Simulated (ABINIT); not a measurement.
# The band structure of LiF

Griceite (LiF) in the cubic space group Fm3̄m; a = 4.028 Å. The plot shows bands computed with PBE in ABINIT (a plane-wave cutoff of 980 eV). Dots are the computed points. Zero is the top of the valence band.

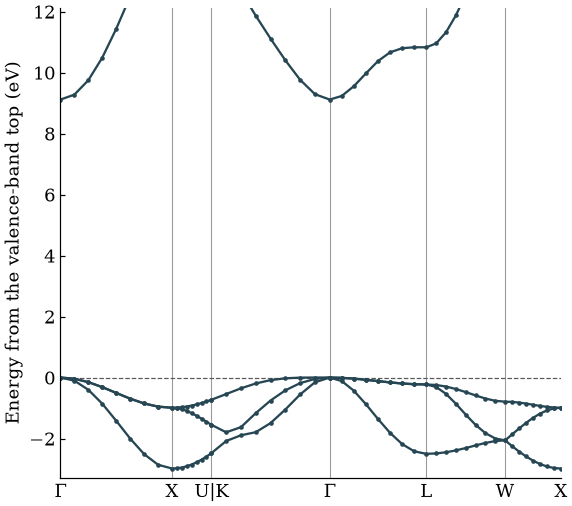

## Read from the plot

1. Where on the path does the valence band peak?
2. Where is the bottom of the conduction band?
3. Is the gap on this path direct, and how large is it?

## Answers

1. At Γ.
2. At Γ.
3. Direct, 9.11 eV.

PBE as a rule gives too small a gap, so the measured one is probably larger.

Measured cost of this study's runs, whether or not they are used above (ABINIT, PBE, LiF, 2 atoms, cutoff 36 Ha), all on 4 MPI ranks of Intel Xeon Platinum 8375C at 2.90GHz (Ice Lake), shared host:

| run | k-mesh | wall time |
| --- | --- | --- |
| SCF | 8×8×8 | 8 s |
| bands | – | 4.8 s |

Each time is that of one step. Some steps read the files of earlier runs, which need not all be listed here.
